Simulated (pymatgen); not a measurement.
# Which structure gives this powder pattern?

A compound of gallium and phosphorus in the ratio 1 : 1, with a density of 4.13 g/cm³, gives this powder pattern with Co Kα radiation (1.7903 Å). What is its structure?

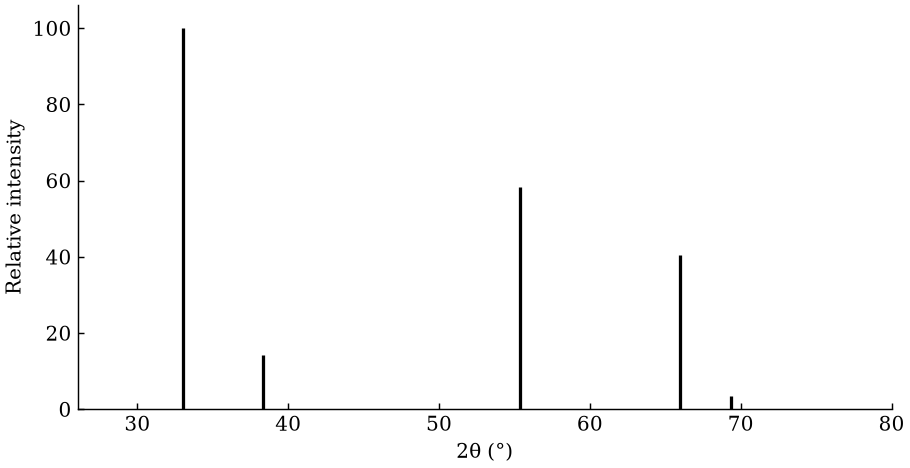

## Solution

1. With Co Kα radiation (1.7903 Å) the first five lines stand at 2θ = 33.05°, 38.35°, 55.36°, 66.01° and 69.35°. Their sin² θ stand to each other as 3, 4, 8, 11 and 12, sums of three squares. Only lines with all indices odd or all even occur, so the lattice is face-centred cubic, with a = 5.450 Å.
2. A formula unit weighs 100.7 g/mol. With the density of 4.13 g/cm³ the cell holds ρa³N_A/M = 4.00 of them, so four.
3. Four gallium atoms on a face-centred lattice leave two likely places for the four phosphorus atoms: halfway along the edges (rock salt) or at a quarter of the cell's diagonals (zinc blende). In rock salt the two kinds scatter in phase for (200) and in opposite phase for (111); in zinc blende it is (200) that they weaken. Counting electrons, (200) should have about 4.5 times the intensity of (111) in rock salt and 0.12 times in zinc blende. The pattern shows 0.14, so it is zinc blende.

GaP has the zinc blende structure, space group F4̄3m, a = 5.450 Å. Each atom has four neighbours of the other kind at √3a/4 = 2.36 Å. (The pattern is a simulation.)

Run time: 1.4 s on 1 thread of Arm Neoverse V2, shared host (pymatgen, X-ray powder pattern, GaP).
